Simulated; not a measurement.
# Bands, cutoff and cost in G0W0 for WO3 (P4/ncc), part 2 of 2

Wanted: a G0W0 gap for WO3 (P4/ncc) that is converged in bands and cutoff, or an estimate of the limit.

G0W0 on PBEsol, plane waves, PAW. Known limits of the many-body steps: not at the basis limit; no spin-orbit coupling; coarse k mesh.

So far. Step 4 (1010 empty bands, screening to 160 eV): Against the run with 4×4×2 mesh, 469 empty bands, screening to 96 eV, the gap moves by +0.03 eV.

**5. Changing the k mesh: 2×2×2 mesh, 469 empty bands, screening to 96 eV**

Only the mesh changes. It samples the long-range screening, which converges on its own terms. Bands and cutoff differ from the step before, so it is read against an earlier run that matches them.

File input.yaml:

```yaml
crystal:
  lattice:
    - [5.2885, 0.0, 0.0]
    - [0.0, 5.2885, 0.0]
    - [0.0, 0.0, 7.8626]
  atoms:
    - { symbol: W, position: [0.5, 0.0, 0.282010895] }
    - { symbol: W, position: [0.0, 0.5, 0.217989105] }
    - { symbol: W, position: [0.0, 0.5, 0.717989105] }
    - { symbol: W, position: [0.5, 0.0, 0.782010895] }
    - { symbol: O, position: [0.2211397811, 0.7788602189, 0.25] }
    - { symbol: O, position: [0.7211397811, 0.7211397811, 0.25] }
    - { symbol: O, position: [0.7788602189, 0.2211397811, 0.25] }
    - { symbol: O, position: [0.2788602189, 0.2788602189, 0.25] }
    - { symbol: O, position: [0.2788602189, 0.7211397811, 0.75] }
    - { symbol: O, position: [0.7788602189, 0.7788602189, 0.75] }
    - { symbol: O, position: [0.7211397811, 0.2788602189, 0.75] }
    - { symbol: O, position: [0.2211397811, 0.2211397811, 0.75] }
    - { symbol: O, position: [0.5, 0.0, 0.0052932372] }
    - { symbol: O, position: [0.0, 0.5, 0.4947067628] }
    - { symbol: O, position: [0.0, 0.5, 0.9947067628] }
    - { symbol: O, position: [0.5, 0.0, 0.5052932372] }
kpoints:
  mp_grid: { grid: [2, 2, 2] }
hamiltonian:
  xc: pbesol
scf:
  occupations: { method: fixed }
gw:
  n_empty_bands: 469
  ecut_chi: 96
  qp_bands: [v4, c4]
  qp_kpoints: band_edges
  screening: { model: contour_deformation }
```

On the command line:

```
$ dft run input.yaml --threads 3 --pin off --max-ram 92160MiB --backend cuda --events-out ev --progress --plain --runs-dir out --devices 1 --max-vram 13GiB  # rebuilt from the run's record
```

Numbers of over 12 decimals in the logs are rounded to 6 here.

Log:

```text
GPUs: using 1 of 1 available (devices: 1).
[...]
GPU FFT provider: cuFFT
GPU libraries: cuBLAS 13.8.2, cuFFT 12.4.0, cuSOLVER 12.3.4
Crystal: 16 atoms, lattice volume = 219.903 Å³
Basis set: ecut = 420 eV, 4291 PW (Γ)
Bands: 80, of which v1, the nominal top of the filled ones, is band 64 counted from 1 (63 counted from 0)
Symmetry: 16 space group operations
[...]
k-points: 6 of 8
[...]
0    68      7.6068   -15.7242    -3.9530   -20.4241  0.7392     8.3771     8.3537  root
[...]
5    65      8.9012   -16.6358    -4.1783   -21.6465  0.7213     9.7668     9.7337  root
     5    66      8.9012   -16.6358    -4.1783   -21.6465  0.7213     9.7668     9.7337  root
     5    67      8.9012   -16.6358    -4.1783   -21.6465  0.7213     9.7668     9.7337  root
     5    68      8.9012   -16.6358    -4.1783   -21.6465  0.7213     9.7668     9.7337  root
[key lines of the parts left out:]
SCF converged after 8 iterations
Free energy (F): -47760.304792 eV
Fermi energy:    6.011952 eV
```

The job ended after 16 s (1 × NVIDIA H100 80GB HBM3 (shared by 6 runs) with 3 threads of AMD EPYC 7R13 (Zen 3), shared host; peak memory 1.6 GiB; 20 s of CPU time).

This step gave:

```
bands summed                                 : 533
RPA ε∞ on this mesh (eigenvalues)            : 5.132, 19.33, 19.33
plane waves in the screening matrix          : 485
G0W0 gap on the mesh                         : 1.484 eV
k of the valence top                         : 0, 0, -0.5
k of the conduction bottom                   : 0, 0, 0
starting gap on the mesh                     : 0.7042 eV
least direct G0W0 gap on the computed points : 1.485 eV
```

Against the run with 4×4×2 mesh, 469 empty bands, screening to 96 eV, the gap moves by −0.23 eV, while the start moved by −0.13 eV.

**6. Changing the frequency model: 4×4×2 mesh, 1010 empty bands, screening to 160 eV, plasmon pole**

A plasmon pole stands in for the full frequency dependence of the screening; this run shows what that costs in accuracy. Bands and cutoff differ from the step before, so it is read against an earlier run that matches them.

input.yaml, as its differences from that of step 5:

```diff
@@ -23,3 +23,3 @@
 kpoints:
-  mp_grid: { grid: [2, 2, 2] }
+  mp_grid: { grid: [4, 4, 2] }
 hamiltonian:
@@ -29,6 +29,6 @@
 gw:
-  n_empty_bands: 469
-  ecut_chi: 96
+  n_empty_bands: 1010
+  ecut_chi: 160.0
   qp_bands: [v4, c4]
   qp_kpoints: band_edges
-  screening: { model: contour_deformation }
+  screening: { model: godby_needs }
```

Log:

```text
GPUs: using 1 of 1 available (devices: 1).
[...]
GPU FFT provider: cuFFT
GPU libraries: cuBLAS 13.8.2, cuFFT 12.4.0, cuSOLVER 12.3.4
Crystal: 16 atoms, lattice volume = 219.903 Å³
Basis set: ecut = 420 eV, 4291 PW (Γ)
Bands: 80, of which v1, the nominal top of the filled ones, is band 64 counted from 1 (63 counted from 0)
Symmetry: 16 space group operations
[...]
k-points: 12 of 32
[...]
0    68      7.6432   -15.7636    -3.8734   -20.4070  0.8044     8.4161     8.4132  root
[...]
11    65      8.9389   -16.6378    -4.1104   -21.6350  0.7911     9.8306     9.8255  root
    11    66      8.9389   -16.6378    -4.1104   -21.6350  0.7911     9.8306     9.8255  root
    11    67      8.9389   -16.6378    -4.1104   -21.6350  0.7911     9.8306     9.8255  root
    11    68      8.9389   -16.6378    -4.1104   -21.6350  0.7911     9.8306     9.8255  root
[key lines of the parts left out:]
SCF converged after 8 iterations
Free energy (F): -47760.839301 eV
Fermi energy:    5.933745 eV
```

The job ended after 2.2 min (1 × NVIDIA H100 80GB HBM3 (shared by 6 runs) with 3 threads; peak memory 6.4 GiB; 4.8 min of CPU time).

Numbers from this step:

- bands summed: 1074
- plasmon-pole fit frequency: 28.33 eV
- RPA ε∞ on this mesh (eigenvalues): 4.972, 9.122, 9.122
- plane waves in the screening matrix: 1025
- G0W0 gap on the mesh: 1.697 eV
- k of the valence top: 0, 0, -0.5
- k of the conduction bottom: 0, 0, 0
- starting gap on the mesh: 0.8331 eV
- least direct G0W0 gap on the computed points: 1.697 eV

Against the run with 4×4×2 mesh, 1010 empty bands, screening to 160 eV, the gap moves by −0.05 eV.

**7. Changing the files and raising the bands: 4×4×2 mesh, 1497 empty bands, screening to 208 eV, hard PAW files**

Other atomic data (hard PAW) test the pseudisation: the cutoff goes from 420 to 930 eV and the valence electrons from 128 to 184, which opens shells that were frozen. Bands and screening cutoff change too, so the step is no clean test of the files.

input.yaml, as its differences from that of step 6:

```diff
@@ -26,2 +26,3 @@
   xc: pbesol
+  pseudopotentials: { kind: paw, source: dft }
 scf:
@@ -29,6 +30,6 @@
 gw:
-  n_empty_bands: 1010
-  ecut_chi: 160.0
+  n_empty_bands: 1497
+  ecut_chi: 208.0
   qp_bands: [v4, c4]
   qp_kpoints: band_edges
-  screening: { model: godby_needs }
+  screening: { model: contour_deformation }
```

Log:

```text
GPUs: using 1 of 1 available (devices: 1).
[...]
GPU FFT provider: cuFFT
GPU libraries: cuBLAS 13.8.2, cuFFT 12.4.0, cuSOLVER 12.3.4
Crystal: 16 atoms, lattice volume = 219.903 Å³
Basis set: ecut = 930 eV, 14119 PW (Γ)
Bands: 111, of which v1, the nominal top of the filled ones, is band 92 counted from 1 (91 counted from 0)
Symmetry: 16 space group operations
[...]
k-points: 12 of 32
[...]
0    96      9.1093   -15.7405    -4.0958   -20.3839  0.7592     9.6635     9.6568  root
[...]
11    93     10.4083   -16.6144    -4.4033   -21.6121  0.7378    11.0124    11.0026  root
    11    94     10.4083   -16.6144    -4.4033   -21.6121  0.7378    11.0124    11.0026  root
    11    95     10.4083   -16.6144    -4.4033   -21.6121  0.7378    11.0124    11.0026  root
    11    96     10.4083   -16.6144    -4.4033   -21.6121  0.7378    11.0124    11.0026  root
[key lines of the parts left out:]
SCF converged after 10 iterations
Free energy (F): -77744.123127 eV
Fermi energy:    7.390683 eV
```

The job ended after 5.5 min (1 × NVIDIA H100 80GB HBM3 (shared by 6 runs) with 3 threads; peak memory 11 GiB; 9.4 min of CPU time).

Numbers from this step:

| Quantity | Value |
| --- | --- |
| bands summed | 1589 |
| RPA ε∞ on this mesh (eigenvalues) | 4.966, 9.096, 9.096 |
| plane waves in the screening matrix | 1491 |
| G0W0 gap on the mesh | 1.799 eV |
| k of the valence top | 0, 0, -0.5 |
| k of the conduction bottom | 0, 0, 0 |
| starting gap on the mesh | 0.8413 eV |
| least direct G0W0 gap on the computed points | 1.800 eV |

Against the run with 4×4×2 mesh, 1010 empty bands, screening to 160 eV, the gap moves by +0.05 eV.

**8. The runs together**

Times are wall times on 1 × NVIDIA H100 80GB HBM3 (shared by 6 runs) with 3 threads of AMD EPYC 7R13 (Zen 3), shared host, good to a factor of about two.

| mesh | files | frequency | bands summed | cutoff (eV) | start (eV) | G0W0 (eV) | time | host memory (GiB) |
| --- | --- | --- | --- | --- | --- | --- | --- | --- |
| 4×4×2 | default PAW | contour deformation | 230 | 48 | 0.833 | 1.918 | 21 s | 1.4 |
| 4×4×2 | default PAW | contour deformation | 533 | 96 | 0.833 | 1.717 | 39 s | 2.0 |
| 4×4×2 | default PAW | contour deformation | 1074 | 160 | 0.833 | 1.750 | 1.9 min | 4.3 |
| 2×2×2 | default PAW | contour deformation | 533 | 96 | 0.704 | 1.484 | 16 s | 1.6 |
| 4×4×2 | default PAW | plasmon pole | 1074 | 160 | 0.833 | 1.697 | 2.2 min | 6.4 |
| 4×4×2 | hard PAW | contour deformation | 1589 | 208 | 0.841 | 1.799 | 5.5 min | 11 |

How the two edges are built up, in eV (the quasiparticle level is the starting level plus Σx plus Σc less Vxc):

| run | edge | start | Σx | Σc | Vxc | Z | QP |
| --- | --- | --- | --- | --- | --- | --- | --- |
| 230 bands | valence top | 5.93 | -26.17 | 5.06 | -21.17 | 0.71 | 6.00 |
| 230 bands | conduction bottom | 6.77 | -15.59 | -3.59 | -20.33 | 0.78 | 7.92 |
| 533 bands | valence top | 5.93 | -26.17 | 4.88 | -21.17 | 0.70 | 5.82 |
| 533 bands | conduction bottom | 6.77 | -15.59 | -3.97 | -20.33 | 0.77 | 7.53 |
| 1074 bands | valence top | 5.93 | -26.17 | 4.64 | -21.17 | 0.69 | 5.58 |
| 1074 bands | conduction bottom | 6.77 | -15.59 | -4.18 | -20.33 | 0.77 | 7.33 |

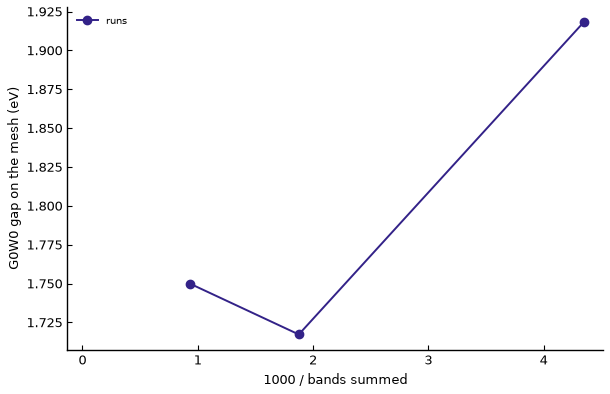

The gap against one over the number of bands.

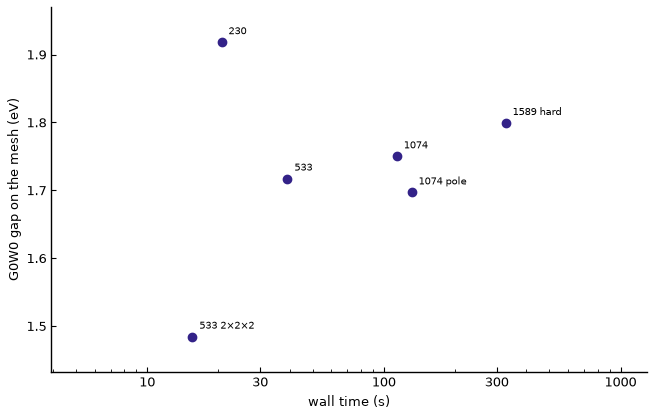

Result against wall time.

**9. Results**

- 230 bands, 48 eV: 1.918 eV
- 533 bands, 96 eV: 1.717 eV
- 1074 bands, 160 eV: 1.750 eV
- mesh and start: 4×4×2, PBEsol

**Reading.** From 230 to 1074 bands the gap moves by −0.17 eV while the time grows 5.5-fold. Σc changes by −0.42 eV at the valence top and −0.59 eV at the conduction bottom, so the levels themselves move more than the gap between them. The gap turns back along the series, so no limit is drawn from it. On the 2×2×2 mesh in place of 4×4×2 the gap differs by −0.23 eV, of which −0.13 eV is already in the start. The plasmon-pole model gives −0.05 eV against contour deformation, 6 % of the correction, and saved no time in this program. With hard PAW files and 1589 bands the gap is 1.80 eV. The 4×4×2 mesh is coarse for this cell (its supercell is 16 Å along the shortest edge). The RPA ε∞ on it, from the PBEsol start, is 4.97 and 9.12; such meshes misread the long-range screening, most where the gap is narrow. The many-body steps are scalar-relativistic: spin-orbit coupling is not in them.

[Paths, hosts, dates, memory and timing lines, banners, echoed tables and standing remarks are left out of the program output.]

[Logs are printed without paths, hosts, clocks, repeated set-up lines and the standing remarks that a program may print on its own settings, such as how far it seeks lower states.]

[Runs of the session that timed out or met a known fault of the program may be left out.]

[Cells called generated may have been cut or substituted from an entry of the Crystallography Open Database or the Materials Project.]

[Hosts, paths, dates, database ids (printed as entryN), source tags and the programs' standing remarks are cut or masked in the printed files.]
